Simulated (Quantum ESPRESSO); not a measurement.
# Infrared spectrum of AlN from first principles

AlN in the cubic space group F4̄3m, with a = 4.338 Å. The modes were computed with LDA in Quantum ESPRESSO, at the computed lattice constants. Each line is drawn with a width of 12 cm⁻¹, chosen for the plot; the lines are those of transverse modes, and the longitudinal ones of polar modes lie higher.

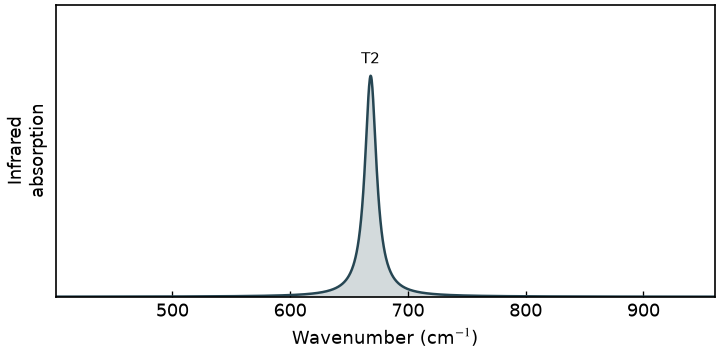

With two atoms in the primitive cell there are 3 optical modes. The two transverse ones lie at 668.4 cm⁻¹; the longitudinal one is lifted by its electric field.

AlN normally takes another structure (P6₃mc).

Measured cost of this study's runs, whether or not they are used above (LDA, AlN, 2 atoms, k-mesh 8×8×8, cutoff 60 Ry), on shared hosts:

| program | run | hardware | wall time |
| --- | --- | --- | --- |
| Quantum ESPRESSO's pw.x | SCF | 4 MPI ranks of Intel Xeon at 2.60GHz (Ice Lake) | 2.7 s |
| Quantum ESPRESSO's ph.x | phonons by linear response | 4 MPI ranks of Intel Xeon at 2.60GHz (Ice Lake) | 17 s |
| Quantum ESPRESSO's dynmat.x | zone-centre modes, IR and Raman | 1 thread of Intel Xeon at 2.60GHz (Ice Lake) | 0.59 s |

Each time is that of one step. Some steps read the files of earlier runs, which need not all be listed here.

[This study's Quantum ESPRESSO runs used version 7.5.]
